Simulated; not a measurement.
# Ga₂S₃: electron bands

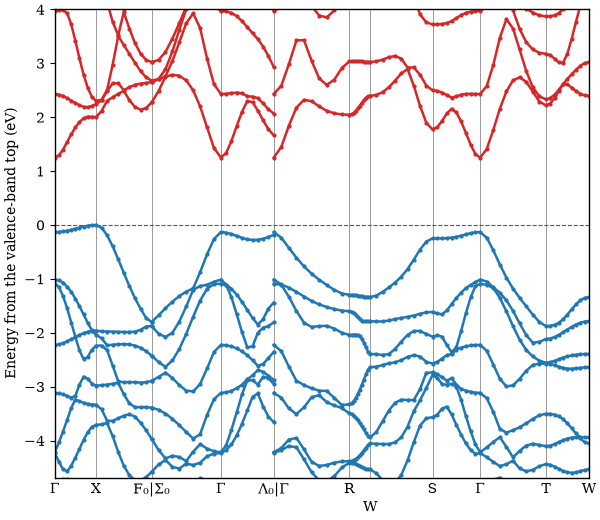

Ga₂S₃ in the orthorhombic space group Imm2, a = 3.673 Å, b = 11.141 Å and c = 5.346 Å. The plot shows bands calculated with the LDA functional (a plane-wave cutoff of 420 eV and 8 × 8 × 8 k-points). Dots are the computed points. Zero is the top of the valence band.

Along this path the valence-band top lies at X and the conduction-band bottom at Γ. The gap between them is 1.25 eV and indirect; the smallest vertical gap is 1.38 eV, at Γ. Gaps from LDA tend to fall short of measured ones, often by a third or more. The run says nothing on whether this crystal structure is the stable one.

| point | highest filled (eV) | lowest empty (eV) | difference (eV) |
| --- | --- | --- | --- |
| Γ | −0.13 | 1.25 | 1.38 |
| X | 0.00 | 2.00 | 2.00 |
| F₀ | −1.80 | 2.27 | 4.07 |
| Σ₀ | −1.80 | 2.27 | 4.07 |
| Λ₀ | −0.18 | 1.66 | 1.85 |
| R | −1.30 | 2.05 | 3.34 |
| W | −1.34 | 2.40 | 3.73 |
| S | −0.25 | 1.77 | 2.02 |
| T | −1.88 | 2.22 | 4.10 |

Run time: 12 s on 1 × NVIDIA H100 80GB HBM3 (shared by up to 6 runs) with 2 threads of AMD EPYC 7R13 (Zen 3), shared host (SCF and bands, LDA, Ga2S3, 5 atoms, k-mesh 8×8×8, cutoff 420 eV).
